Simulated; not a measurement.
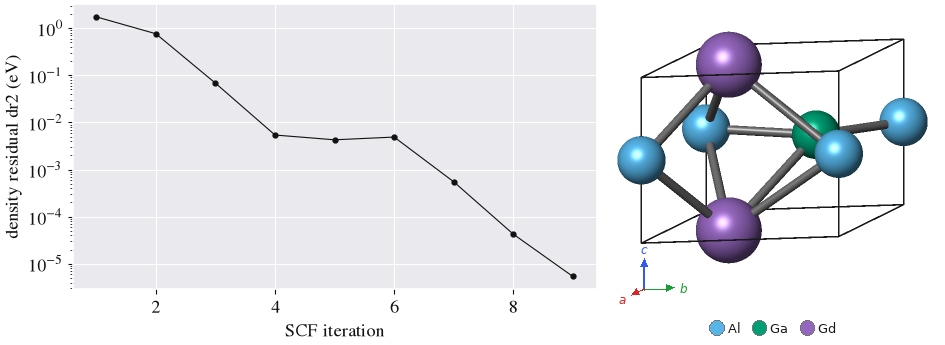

Beside the plot: the structure in its conventional cell.

The plot shows the SCF iterations of a calculation: density residual dr2.

Program: an electronic-structure code.

```
crystal:
  lattice:
    - [4.4499258688, 0.0, 0.0]
    - [-2.2249629344, 3.8537488473, 0.0]
    - [0.0, 0.0, 3.7144838622]
  atoms:
    - { symbol: Al, position: [0.0, 0.0, 0.5] }
    - { symbol: Ga, position: [0.3333333333, 0.6666666667, 0.5] }
    - { symbol: Gd, position: [0.6666666667, 0.3333333333, 0.0], spin: 7.83, spin_axis: [1.0, 0.0, 0.0] }
basis:
  ecutwfc: 420
  ecutrho_ratio: 4
kpoints:
  mp_grid: { grid: [8, 8, 8] }
hamiltonian:
  xc: lda
  hubbard: { sites: [{ species: Gd, l: f, u_eff: 7.0 }] }
scf:
  occupations: { method: gaussian, width: 0.05 }
  lower_state_search: "off"
output:
  forces: true
  stress: false
  eigenvalues: true
  populations: true
  hubbard: { sites: [{ species: Gd, l: f }] }
magnetization:
  noncollinear: true
  spin_orbit: false
  spin_spiral: { q: [0.16666667, 0.16666667, 0.0] }
```

Command:
```bash
dft run input.yaml --threads 4 --pin off --max-ram 9216MiB --backend cpu --events-out ev --progress --plain --runs-dir out
```

Question: How did this run end?

Answer: It was still iterating, at step 9, when the time limit ended it. The residual is still falling at the last step (down to 5 × 10⁻⁶). The program keeps the magnetisation out of the quasi-Newton mixer until iteration 5 and then restarts the mixer with it. From the first spectrum the program read the system as a metal and chose the Kerker preconditioner.

Time and hardware: the LDA+U single point behind this (3 atoms in its input) was stopped at its time limit after 2.7 min of wall time on 4 threads of Arm Neoverse V1, with a peak memory of 3.5 GiB. The host was shared, and the program was a development build.
